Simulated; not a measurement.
# Angle-resolved view of the (110) face of WSi2 (12-atom slab), part 2 of 3

Wanted: the bands by layer, the work function or ionisation potential, and valence spectra of the (110) face of WSi2 (12-atom slab). Spin–orbit coupling is left out of the bands unless a step names it.

DFT, PBE, plane-wave PAW, default files, scalar-relativistic.

So far, work function, upper face (eV): step 2 (relaxing the atoms) 4.32.

## (3) Layer-resolved bands, DOS and potential

The main run: bands along the zone's path, each state's share in the top and middle regions, the DOS and the planar potential.

Contents of input.yaml:

```yaml
crystal:
  lattice:
    - [4.5267083761, 0.0, 0.0]
    - [-2.2816823135, 3.930769225, 0.0]
    - [0.0, 0.0, 22.8174993201]
  atoms:
    - { symbol: Si, position: [0.323058955, 0.6615294775, 0.6527318109] }
    - { symbol: Si, position: [0.676941045, 0.3384705225, 0.6527318109] }
    - { symbol: W, position: [1.0, 1.0, 0.6442787849] }
    - { symbol: W, position: [1.0, 0.5, 0.549797301] }
    - { symbol: Si, position: [0.3306, 0.1653, 0.549797301] }
    - { symbol: Si, position: [0.6694, 0.8347, 0.549797301] }
    - { symbol: Si, position: [0.3306, 0.6653, 0.450202699] }
    - { symbol: W, position: [1.0, 1.0, 0.450202699] }
    - { symbol: Si, position: [0.6694, 0.3347, 0.450202699] }
    - { symbol: Si, position: [0.323058955, 0.1615294775, 0.3472681891] }
    - { symbol: Si, position: [0.676941045, 0.8384705225, 0.3472681891] }
    - { symbol: W, position: [1.0, 0.5, 0.3557212151] }
kpoints:
  mp_grid: { grid: [10, 10, 1] }
scf:
  occupations: { method: fermi_dirac, width: 0.05 }
  n_extra_bands: 11
hamiltonian:
  xc: pbe
  pseudopotentials: { kind: paw }
output:
  forces: true
  write_potential: true
  volumetric_format: []
  dos:
    projected: true
    de: 0.05
    e_range: [-30, 12]
    method: { smearing: { sigma: 0.15, scheme: gaussian } }
  eigenstates:
    kpoints:
      - [0.5, 0.0, 0.0]
      - [0.4375, 0.0, 0.0]
      - [0.375, 0.0, 0.0]
      - [0.3125, 0.0, 0.0]
      - [0.25, 0.0, 0.0]
      - [0.1875, 0.0, 0.0]
      # [... 22 more points ...]
      - [0.07142857, 0.07142857, 0.0]
      - [0.03571429, 0.03571429, 0.0]
    e_range: [-8.0, 4.0]
    unfold:
      supercell_matrix: [[1, 0, 0], [0, 1, 0], [0, 0, 1]]
      layers:
        axis: 3
        edges: [0.171964, 0.423251, 0.575883, 0.575983, 0.828035]
```

On the command line:

```
$ dft run input.yaml --threads 4 --pin off --max-ram 14336MiB --backend cpu --events-out ev --progress --plain --runs-dir out
```

Numbers of over 12 decimals in the logs are rounded to 6 here.

Output:

```text
[...]
Crystal: 12 atoms, lattice volume = 406.002 Å³
Basis set: ecut = 420 eV, 7939 PW (Γ), exchange–correlation on 64×64×320 points (8 copies of the dense FFT grid, shifted against one another)
Bands: 55, of which v1, the nominal top of the filled ones, is band 44 counted from 1 (43 counted from 0)
Symmetry: 8 space group operations
[...]
k-points: 31 of 100
[...]
SCF iter   1: F=—  HF=-46624.897993 eV  |F-HF|=—  |Δ(HF+E_count)|=         —  Δρ=5.25e-3  dr2=5.77e-1  ethr=1.77e-3  ⟨swp⟩=11.2  Hψ=10049  notcnv=0  defer=34
[...]
SCF iter   8: F=-46624.839396 eV  HF=-46624.839396 eV  |F-HF|=1.78e-9  |Δ(HF+E_count)|=   3.17e-7  Δρ=2.01e-6  dr2=2.52e-8  ethr=1.14e-10  ⟨swp⟩=25.9  Hψ=18274  notcnv=0
SCF 1 converged in 8 iterations: F = -46624.839396 eV  dr2 = 2.52e-8
[...]
NSCF: frozen V_eff on 30 k-points
WARN: The output density's exchange-correlation potential varies sharply where the density is thin. Do not read a vacuum level from v_tot or v_xc, or from such a field of the output density. On a cell that repeats whose density bears no net charge and no dipole along the vacuum's axis use v_es (v_loc + v_h of the components); under efield.dipole_correction with no amplitude use v_es + v_field, which holds any externa [...]
SCF converged after 8 iterations
Free energy (F): -46624.839396 eV
[...]
Internal energy: -46624.789798 eV  (E = F + TS)
E sigma→0 (E₀):  -46624.814597 eV
Entropy (-TS):   -0.049598 eV (-4.133 meV/atom)
Fermi energy:    3.962749 eV
[...]
--- Forces (eV/Å), atoms counted from 1 ---
  atom   1  Si    -0.01172540    -0.00680621     0.00496204
  atom   2  Si     0.01172540     0.00680621     0.00496204
  atom   3  W      0.00000000     0.00000000    -0.01161717
  atom   4  W      0.00000000     0.00000000    -0.21219921
  atom   5  Si     0.12576246     0.07300098     0.23813963
  atom   6  Si    -0.12576246    -0.07300098     0.23813963
  atom   7  Si     0.12576246     0.07300098    -0.23813963
  atom   8  W      0.00000000     0.00000000     0.21219921
  atom   9  Si    -0.12576246    -0.07300098    -0.23813963
  atom  10  Si    -0.01172540    -0.00680621    -0.00496204
  atom  11  Si     0.01172540     0.00680621    -0.00496204
  atom  12  W      0.00000000     0.00000000     0.01161717
  max |Σ_I F_I| component: 5.55e-17 eV/Å
--- Band table (eV; the first three rows and the last of 31) ---
  k-point 0: bands = [... 40 lower, 2.9272, 4.1442, 4.2209, 4.2450, 4.4080, 4.5971, 4.6204, 4.6824, ... 7 higher]
  k-point 1: bands = [... 40 lower, 3.0315, 3.7907, 3.9013, 4.1763, 4.2417, 4.3998, 4.4486, 4.6018, ... 7 higher]
  k-point 2: bands = [... 40 lower, 3.0360, 3.1952, 3.5367, 3.8459, 3.9645, 4.1705, 4.2920, 4.6441, ... 7 higher]
  k-point 30: bands = [... 40 lower, 3.2008, 3.3305, 3.6640, 3.9863, 4.0524, 4.3428, 4.9720, 5.5710, ... 7 higher]
```

Wall time 47 s (4 threads of Intel Xeon at 2.50GHz (Skylake/Cascade Lake), shared host); peak memory 1.3 GiB; 3 min of CPU time.

Numbers from this step:

| Property | Result |
| --- | --- |
| free energy | -46624.8394 eV |
| energy at zero smearing | -46624.8146 eV |
| smearing term TS | 0.04960 eV |
| Fermi energy | 3.963 eV |
| zero of energy | Fermi level |
| share of occupied states in no projected shell | 0.0176 of the occupied states in the window |
| DOS at the Fermi level | 6.070 states/eV/cell |
| work function, upper face | 4.336 eV |
| work function, lower face | 4.336 eV |

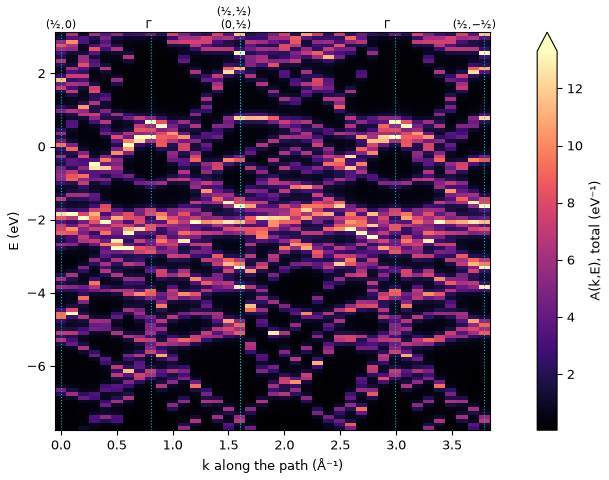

A(k,E), total over k along the path and E. Zero: Fermi level.

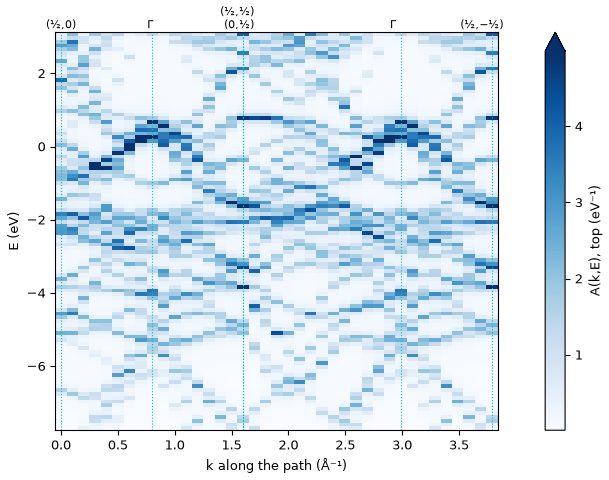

A(k,E), top over k along the path and E. Zero: Fermi level.

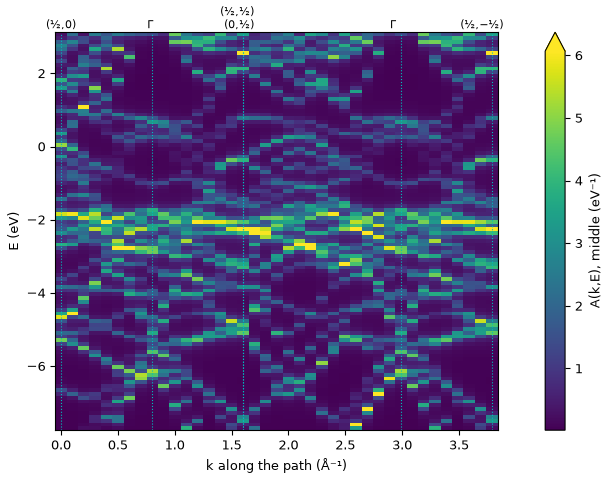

A(k,E), middle over k along the path and E. Zero: Fermi level.

Peaks of A(k,E) at the labelled points: for each region the eleven nearest the zero at most, each over 6 % of that point's highest, and the highest may be left out; weight and spread sum the levels within three half widths or 0.3 eV, so near peaks share levels. Peaks of the spectral function, the first 40 of 162 rows:

| point | weight on | E (eV) | A (1/eV) | weight near the peak | rms spread of levels (eV) |
| --- | --- | --- | --- | --- | --- |
| (½,0) | total | -1.42 | 6.871 | 1 | 0 |
| (½,0) | total | -0.94 | 7.231 | 2 | 0.087 |
| (½,0) | total | -0.76 | 7.937 | 3 | 0.125 |
| (½,0) | total | -0.64 | 7.635 | 3 | 0.125 |
| (½,0) | total | -0.3 | 6.985 | 1 | 0 |
| (½,0) | total | 0.04 | 9.38 | 2 | 0.033 |
| (½,0) | total | 0.08 | 9.371 | 2 | 0.033 |
| (½,0) | total | 0.38 | 6.852 | 2 | 0.145 |
| (½,0) | total | 1 | 6.397 | 1 | 0 |
| (½,0) | total | 1.6 | 7.074 | 3 | 0.095 |
| (½,0) | total | 1.8 | 11.68 | 3 | 0.095 |
| (½,0) | top | -1.82 | 3.594 | 0.859 | 0.066 |
| (½,0) | top | -1.42 | 2.335 | 0.341 | 0 |
| (½,0) | top | -0.94 | 2.853 | 0.791 | 0.087 |
| (½,0) | top | -0.76 | 3.105 | 1.203 | 0.125 |
| (½,0) | top | -0.64 | 3.074 | 1.203 | 0.125 |
| (½,0) | top | -0.3 | 1.662 | 0.231 | 0 |
| (½,0) | top | 0.08 | 2.445 | 0.484 | 0.032 |
| (½,0) | top | 0.38 | 1.376 | 0.487 | 0.142 |
| (½,0) | top | 1 | 2.014 | 0.316 | 0 |
| (½,0) | top | 1.62 | 1.949 | 0.929 | 0.092 |
| (½,0) | top | 1.8 | 3.823 | 0.929 | 0.092 |
| (½,0) | middle | -1.82 | 5.872 | 1.286 | 0.061 |
| (½,0) | middle | -1.42 | 2.208 | 0.318 | 0 |
| (½,0) | middle | -0.94 | 1.526 | 0.418 | 0.087 |
| (½,0) | middle | -0.76 | 1.732 | 0.596 | 0.122 |
| (½,0) | middle | -0.64 | 1.494 | 0.596 | 0.122 |
| (½,0) | middle | -0.3 | 3.669 | 0.54 | 0 |
| (½,0) | middle | 0.04 | 5.102 | 1.038 | 0.032 |
| (½,0) | middle | 0.38 | 4.115 | 1.03 | 0.143 |
| (½,0) | middle | 1 | 2.376 | 0.369 | 0 |
| (½,0) | middle | 1.6 | 3.198 | 1.145 | 0.098 |
| (½,0) | middle | 1.8 | 4.042 | 1.145 | 0.098 |
| Γ | total | -2.82 | 9.048 | 3 | 0.11 |
| Γ | total | -2.62 | 7.465 | 3 | 0.11 |
| Γ | total | -2.3 | 8.851 | 3 | 0.072 |
| Γ | total | -2.22 | 9.791 | 3 | 0.072 |
| Γ | total | -2.14 | 8.84 | 3 | 0.072 |
| Γ | total | -1.82 | 9.121 | 2 | 0.036 |
| Γ | total | -1.76 | 8.967 | 2 | 0.036 |

The DOS has structure finer than the step of the table below, so its rows give means over 1 eV, whole bins alone (the curve runs from -15.0 to 2.77 eV). Peaks (eV: height): total -9.0: 4.34, -2.0: 14.4, -0.9: 7.33, -0.4: 8.40; W 5d -2.0: 7.17, -0.9: 4.46, -0.4: 5.48; Si 3p -5.2: 3.03, -2.0: 6.14, -0.9: 2.22, -0.5: 2.26; Si 3s -11.2: 1.18, -9.9: 1.48, -9.0: 2.27, -8.3: 1.89; W 6s -11.8: 0.385, -11.2: 0.350, -5.7: 0.315, 0.7: 0.348.

* holds the states left over by the projection beside any projected weight of its own. DOS against E, zero at the Fermi level; means over each step; values in states/eV/cell:

| E (eV) | total | W 5d | Si 3p | Si 3s | W 6s | W 6p* |
| --- | --- | --- | --- | --- | --- | --- |
| -14 | 1.8e-4 | 0 | 1.1e-5 | 9.8e-5 | 7.0e-5 | 0 |
| -13 | 0.455 | 0.00263 | 0.0551 | 0.242 | 0.152 | 0.00241 |
| -12 | 1.06 | 0.0200 | 0.232 | 0.552 | 0.245 | 0.0120 |
| -11 | 1.69 | 0.0742 | 0.480 | 0.875 | 0.228 | 0.0283 |
| -10 | 2.44 | 0.226 | 0.727 | 1.23 | 0.210 | 0.0419 |
| -9 | 3.69 | 0.662 | 0.966 | 1.85 | 0.147 | 0.0609 |
| -8 | 3.08 | 0.655 | 0.979 | 1.33 | 0.0768 | 0.0465 |
| -7 | 2.52 | 0.628 | 0.869 | 0.917 | 0.0733 | 0.0301 |
| -6 | 3.18 | 0.767 | 1.68 | 0.468 | 0.222 | 0.0432 |
| -5 | 4.59 | 1.23 | 2.62 | 0.440 | 0.214 | 0.0806 |
| -4 | 4.87 | 1.59 | 2.41 | 0.537 | 0.215 | 0.115 |
| -3 | 7.25 | 3.60 | 2.74 | 0.504 | 0.216 | 0.193 |
| -2 | 11.9 | 6.18 | 4.71 | 0.472 | 0.118 | 0.376 |
| -1 | 5.80 | 3.54 | 1.77 | 0.204 | 0.0738 | 0.208 |
| 0 | 6.45 | 3.88 | 1.74 | 0.366 | 0.160 | 0.306 |
| 1 | 3.67 | 1.77 | 0.994 | 0.551 | 0.142 | 0.214 |
| 2 | 4.36 | 1.86 | 1.51 | 0.620 | 0.111 | 0.256 |

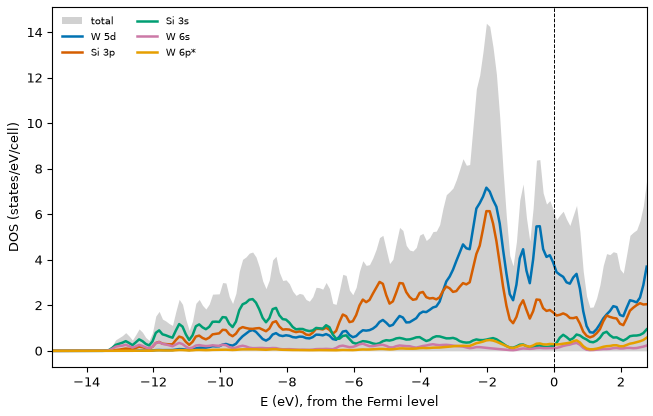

DOS, plotted against E.

This run's widths, added to any smearing of the DOS itself: Gaussian 0.2 eV, Lorentzian 0.1 eV plus 0.03 an eV of depth. The intensity by binding energy, zero at the Fermi level; values in % of the maximum within 13 eV:

| binding energy (eV) | 21.2 eV | 40.8 eV | 100 eV | 1486.7 eV | 5414.7 eV |
| --- | --- | --- | --- | --- | --- |
| 0 | 33.2 | 34.2 | 28.0 | 32.3 | 32.9 |
| 2 | 99.6 | 99.5 | 99.3 | 99.6 | 99.6 |
| 4 | 26.5 | 28.2 | 38.6 | 29.5 | 29.4 |
| 6 | 12.4 | 13.8 | 23.1 | 15.6 | 15.6 |
| 8 | 10.8 | 13.1 | 24.7 | 17.8 | 17.4 |
| 10 | 4.84 | 7.17 | 19.4 | 12.3 | 12.4 |
| 12 | - | 1.92 | 7.14 | 4.55 | 5.15 |
| 14 | - | 0.258 | 0.686 | 0.479 | 0.529 |

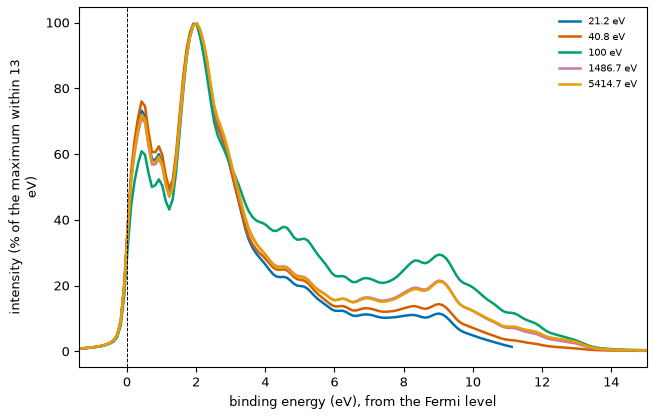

Intensity against binding energy.

Maxima picked by a test of local sharpness, so broad peaks and shoulders can be missing; peaks within 0.45 eV of a curve's cut are left out. Valence peaks, by row:

| photon energy (eV) | binding energy (eV) | height (% of the maximum within 13 eV) | main shell | its share (%) |
| --- | --- | --- | --- | --- |
| 21.2 | 9 | 11.51 | W 5d | 88.12 |
| 21.2 | 8.25 | 11.09 | W 5d | 88.79 |
| 21.2 | 6.9 | 11.25 | W 5d | 91.59 |
| 21.2 | 2 | 100 | W 5d | 97.03 |
| 21.2 | 0.95 | 60.05 | W 5d | 97.96 |
| 21.2 | 0.45 | 73.81 | W 5d | 98.24 |
| 40.8 | 9 | 14.38 | W 5d | 65.98 |
| 40.8 | 8.3 | 13.79 | W 5d | 67.55 |
| 40.8 | 6.9 | 13.13 | W 5d | 75.63 |
| 40.8 | 1.95 | 100 | W 5d | 92.55 |
| 40.8 | 0.95 | 62.44 | W 5d | 95.11 |
| 40.8 | 0.45 | 76.66 | W 5d | 95.78 |
| 100 | 9.05 | 29.45 | Si 3s | 56.07 |
| 100 | 8.35 | 27.72 | Si 3s | 50.76 |
| 100 | 6.9 | 22.3 | Si 3s | 39.15 |
| 100 | 5.1 | 34.31 | Si 3p | 57.15 |
| 100 | 4.55 | 37.96 | Si 3p | 54.74 |
| 100 | 1.95 | 100 | W 5d | 54.48 |
| 100 | 0.95 | 52.43 | W 5d | 65.39 |
| 100 | 0.45 | 61.36 | W 5d | 69 |
| 1487 | 9.05 | 21.58 | Si 3s | 49.75 |
| 1487 | 8.35 | 19.42 | W 5d | 47.6 |
| 1487 | 6.95 | 16.45 | W 5d | 59.28 |
| 1487 | 6.25 | 16.06 | W 5d | 67.19 |
| 1487 | 2 | 100 | W 5d | 92.06 |
| 1487 | 0.95 | 58.7 | W 5d | 93.97 |
| 1487 | 0.45 | 71.49 | W 5d | 95.06 |
| 5415 | 9.05 | 21.27 | Si 3s | 47.33 |
| 5415 | 8.35 | 18.97 | W 5d | 49.96 |
| 5415 | 6.95 | 16.15 | W 5d | 61.85 |
| 5415 | 6.25 | 16.06 | W 5d | 68.92 |
| 5415 | 2 | 100 | W 5d | 94.39 |
| 5415 | 0.95 | 59.3 | W 5d | 95.11 |
| 5415 | 0.45 | 72.52 | W 5d | 95.8 |

The planar mean, electrostatic potential oscillates, so the rows of the table below give means over windows of 1 Å about each position, cut where the curve ends. Its maxima inside the range that stand out by 2 % of the span (Å: eV): 9.1: -1.61, 11.4: -1.57, 13.7: -1.61. Its minima: 8.0: -20.7, 10.3: -21.4, 12.5: -21.4, 14.8: -20.7.

From the Fermi level. Table of planar mean, electrostatic potential by z; means over each step:

| z (Å) | planar mean, electrostatic potential (eV) |
| --- | --- |
| 0 | 4.34 |
| 1 | 4.34 |
| 2 | 4.34 |
| 3 | 4.34 |
| 4 | 4.33 |
| 5 | 4.29 |
| 6 | 3.80 |
| 7 | -2.41 |
| 8 | -17.6 |
| 9 | -4.72 |
| 10 | -16.2 |
| 11 | -8.18 |
| 12 | -11.6 |
| 13 | -13.2 |
| 14 | -6.67 |
| 15 | -16.7 |
| 16 | -0.00133 |
| 17 | 4.00 |
| 18 | 4.31 |
| 19 | 4.33 |
| 20 | 4.34 |
| 21 | 4.34 |
| 22 | 4.34 |

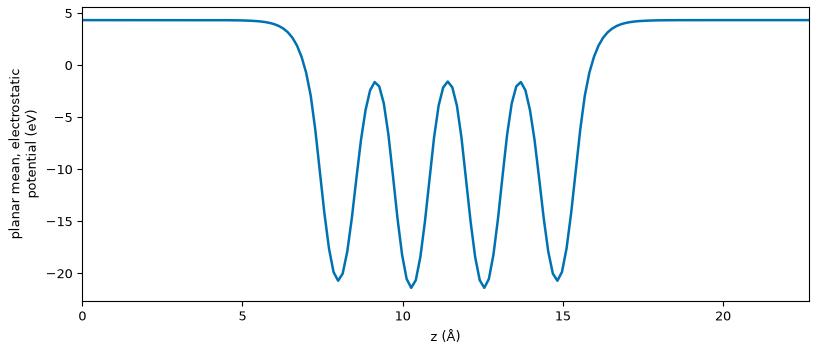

Planar mean, electrostatic potential against z.

Shapes are the site's partial DOS without matrix elements, which overweights lines from ligand s bands. Table of intensity by emission energy less the core level's binding energy, zero at the Fermi level; read off at these points; values in % of the unpolarised maximum:

| emission energy less the core level's binding energy (eV) | Si K-beta | Si K-beta, E along x | Si K-beta, E along y | Si K-beta, E along z | Si L2,3 | W L-beta5 |
| --- | --- | --- | --- | --- | --- | --- |
| -14 | 1.19 | 1.24 | 1.22 | 1.12 | 1.97 | 8.30 |
| -12 | 6.55 | 6.65 | 6.74 | 6.27 | 28.6 | 13.4 |
| -10 | 17.5 | 18.5 | 18.3 | 15.7 | 66.7 | 22.6 |
| -8 | 23.2 | 30.7 | 24.9 | 14.1 | 68.1 | 35.1 |
| -6 | 39.2 | 46.7 | 44.6 | 26.4 | 24.7 | 52.5 |
| -4 | 57.5 | 49.9 | 54.7 | 68.0 | 29.2 | 80.1 |
| -2 | 99.6 | 92.6 | 95.5 | 111 | 26.8 | 100.0 |
| 0 | 24.3 | 23.8 | 25.1 | 20.5 | 6.04 | 73.8 |

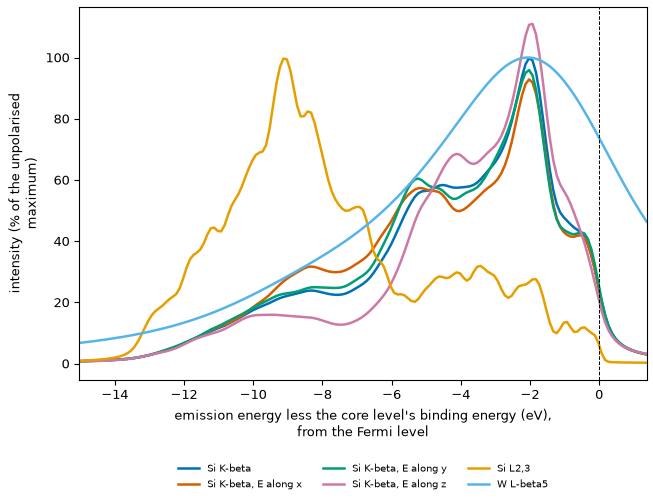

Intensity against emission energy less the core level's binding energy.

Sums over each group's atoms; left-over states aren't shared out by site. Site centres, by row:

| group | element | shell | occupied states | centre of occupied part (eV) | centre up to the window's top (eV) |
| --- | --- | --- | --- | --- | --- |
| layer 1 | Si | 3s | 2.495 | -7.576 | -5.995 |
| layer 1 | Si | 3p | 5.309 | -3.853 | -2.79 |
| layer 1 | W | 6s | 0.5703 | -6.668 | -5.034 |
| layer 1 | W | 5d | 5.348 | -2.581 | -1.675 |
| layer 2 | W | 6s | 0.5554 | -7.736 | -6.759 |
| layer 2 | W | 5d | 5.371 | -3.286 | -2.209 |
| layer 2 | Si | 3s | 2.364 | -7.928 | -6.705 |
| layer 2 | Si | 3p | 5.282 | -4.734 | -3.972 |
| layer 3 | Si | 3s | 2.364 | -7.928 | -6.705 |
| layer 3 | Si | 3p | 5.282 | -4.734 | -3.972 |
| layer 3 | W | 6s | 0.5554 | -7.736 | -6.759 |
| layer 3 | W | 5d | 5.371 | -3.286 | -2.209 |
| other layers | Si | 3s | 2.495 | -7.576 | -5.995 |
| other layers | Si | 3p | 5.309 | -3.853 | -2.79 |
| other layers | W | 6s | 0.5703 | -6.668 | -5.034 |
| other layers | W | 5d | 5.348 | -2.581 | -1.675 |

Shapes are the site's partial DOS without matrix elements, which overweights lines from ligand s bands. Emission peaks, by row:

| line | energy (eV) | height (%) |
| --- | --- | --- |
| Si K-beta | -8.3 | 23.87 |
| Si K-beta | -4.5 | 58.36 |
| Si K-beta | -2 | 100 |
| Si K-beta, E along x | -8.3 | 31.7 |
| Si K-beta, E along x | -5.15 | 57.37 |
| Si K-beta, E along x | -2 | 92.93 |
| Si K-beta, E along x | -0.55 | 41.98 |
| Si K-beta, E along y | -5.25 | 60.49 |
| Si K-beta, E along y | -2.05 | 95.98 |
| Si K-beta, E along y | -0.5 | 42.94 |
| Si K-beta, E along z | -4.1 | 68.54 |
| Si K-beta, E along z | -1.95 | 111.4 |
| Si L2,3 | -11.15 | 44.59 |
| Si L2,3 | -9.1 | 100 |
| Si L2,3 | -8.4 | 82.64 |
| Si L2,3 | -6.95 | 51.25 |
| Si L2,3 | -4.6 | 28.52 |
| Si L2,3 | -4.1 | 29.89 |
| Si L2,3 | -3.45 | 32.02 |
| Si L2,3 | -1.85 | 27.78 |
| W L-beta5 | -2.05 | 100 |

The spectra weight each projected shell by its atomic cross section (Dirac–Hartree–Slater) and angular factor, for unpolarised light with the analyser at 90° from the beam. Broadening, on top of any smearing of the DOS itself: a Gaussian of 0.2 eV and a Lorentzian of 0.1 eV plus 0.03 times the binding energy (full widths), Fermi edge at 300 K. Each atom is damped by exp[−depth/(λ cos θ)], θ = 30° from the normal, λ from the universal curve. Curves are cut 10 eV under the photon energy, above any shell that the free atom's threshold puts out of reach, or at the lower edge of the window: 11.2 eV at 21.2 eV, 15.1 eV at 40.8 eV, 15.1 eV at 100 eV, 15.1 eV at 1486.7 eV and 15.1 eV at 5414.7 eV. A star in tables and legends marks shells that hold the states left over by the projection (1.8 % of the filled ones), a stand-in for orbitals that the files don't project on. Dipole terms alone, which is rough above 3 keV; no background, satellites or final-state effects.

How the area divides among the shells (%):

| shell | 21.2 eV | 40.8 eV | 100 eV | 1486.7 eV | 5414.7 eV |
| --- | --- | --- | --- | --- | --- |
| Si 3s | 1.3 | 5.6 | 20.0 | 14.7 | 13.8 |
| Si 3p | 2.7 | 7.1 | 37.6 | 4.4 | 1.1 |
| W 6s | 0.0 | 0.1 | 0.5 | 1.5 | 3.9 |
| W 5d | 95.6 | 87.1 | 41.8 | 78.9 | 80.4 |

Cross sections used, in Mb an electron:

| shell | 21.2 eV | 40.8 eV | 100 eV | 1486.7 eV | 5414.7 eV |
| --- | --- | --- | --- | --- | --- |
| Si 3s | 0.13 | 0.19 | 0.076 | 5.3e-4 | 2.1e-5 |
| Si 3p | 0.15 | 0.14 | 0.070 | 8.8e-5 | 1.1e-6 |
| W 6s | 0.033 | 0.013 | 0.0091 | 2.4e-4 | 2.6e-5 |
| W 5d | 5.5 | 1.7 | 0.074 | 0.0015 | 6.4e-5 |

(Part 2 of 3 ends here.)

[Logs are printed without paths, hosts, clocks, repeated set-up lines and the standing remarks that a program may print on its own settings, such as how far it seeks lower states.]

[Hosts, paths, dates, database ids (printed as entryN), source tags and the programs' standing remarks are cut or masked in the printed files.]

[Maps of the electrostatic potential energy from the program leave out the sawtooth potential of an applied field or a dipole correction, so their vacuum need not be flat; work functions include it.]
